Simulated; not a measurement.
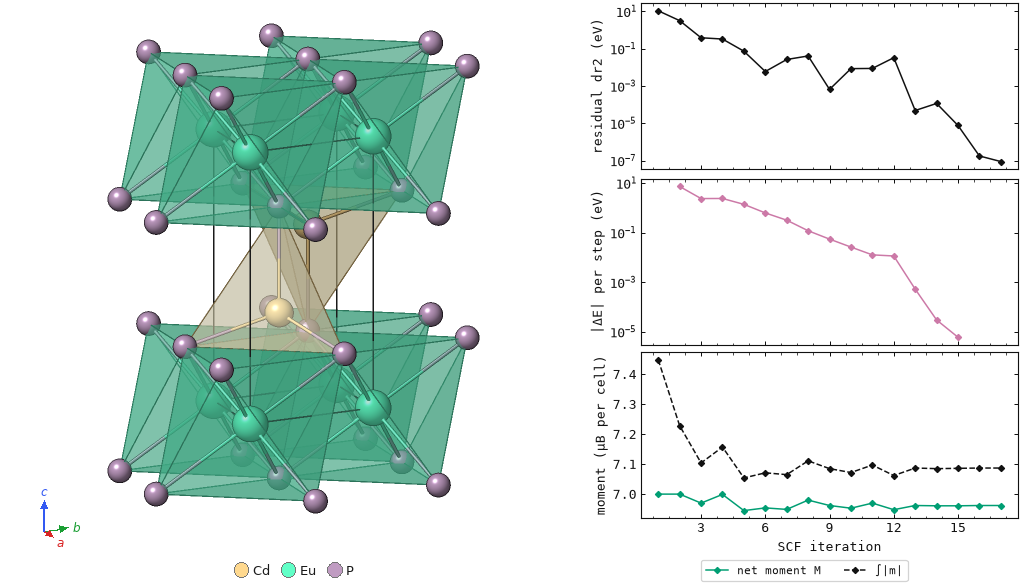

Beside the plot: the structure in its conventional cell.

The plot shows the SCF iterations of a calculation: density residual dr2, step-to-step change of the Harris–Foulkes energy, magnetic moments. Energy differences below 3 × 10⁻⁶ eV aren't drawn. dr2 is the charge part; the magnetisation has a residual of its own.

- system: EuCd₂P₂ (P-3m1, 5 atoms in the cell)
- method: unnamed code, DFT PBEsol, scalar-relativistic, plane waves, PAW; cutoff 420 eV, 6×6×4 k-mesh, Gaussian smearing of 0.1 eV, collinear spins

### Did the calculation converge?

It converged, after 17 iterations. The residual falls unevenly and jumps up by a factor of two or more 4 times on the way down. The program keeps the magnetisation out of the quasi-Newton mixer until iteration 10 and then restarts the mixer with it.

### Read the residual at the first and at the last step drawn.

It starts near 10 and ends near 9 × 10⁻⁸ eV.

### How do the moments develop?

The net moment stays near 7.0 μB per cell. ∫|m| ends at 7.1 μB.

The PBEsol single point behind this (5 atoms in its input) took 4.7 s on 8 threads of Arm Neoverse V1, with a peak memory of 0.68 GiB. The command was `dft run input.yaml --threads 8 --pin off --max-ram 14336MiB --backend cpu --events-out ev --progress --plain --runs-dir out`. The host was shared, so the time is rough. The program was a development build.
